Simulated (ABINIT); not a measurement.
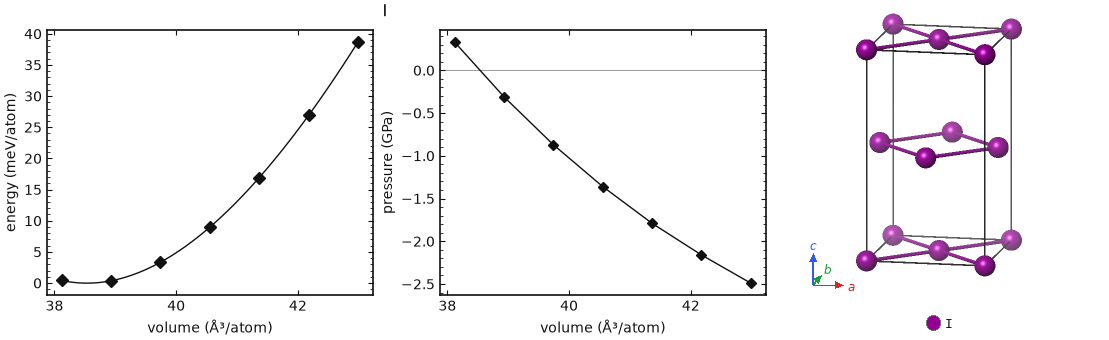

The picture above shows the energy and pressure against volume for I, space group Fmmm (No. 69). The conventional cell is drawn beside the plot.

Structure:
```yaml
crystal:
  lattice:
    - [0.00000, 2.36560, 3.90984]
    - [2.19225, 0.00000, 3.90984]
    - [2.19225, 2.36560, 0.00000]
  atoms:
    - { symbol: I, position: [0.00000, 0.00000, 0.00000] }
```

How it was computed, with ABINIT 10.8.3: plane-wave DFT, no spin polarisation; energies at scaled volumes of the given cell, shape and fractions fixed, counted from the fit's minimum, third-order Birch-Murnaghan fit. Level: PBEsol.

```csv
setting,value
k mesh,9×9×9
occupations,Fermi–Dirac
smearing width,0.05 eV
potentials,JTH PAW PBE v2.0
wave cutoff,408.2 eV
program settings,ecut fine grid 816.342 eV
```

**What equilibrium volume and bulk modulus follow from the curve?**

A third-order Birch–Murnaghan fit gives V0 = 38.53 Å³/atom, B0 = 30.2 GPa and B′ = 5.2.

**How does the pressure vary with volume?**

It falls from 0.33 GPa at volume 38.12 Å³/atom to −2.49 GPa at 42.99 Å³/atom, and changes sign near 38.54 Å³/atom.

Caveats: pressures at fixed basis lie under the slope of the energies; shape and atomic fractions are frozen while scaling, which makes layered, chain and framework solids too stiff.

The PBEsol equation of state behind this took 3 min on one thread of Arm Neoverse V1. The command was `abinit run.abi > log 2>&1`. The host was shared with other jobs, which can slow a run.
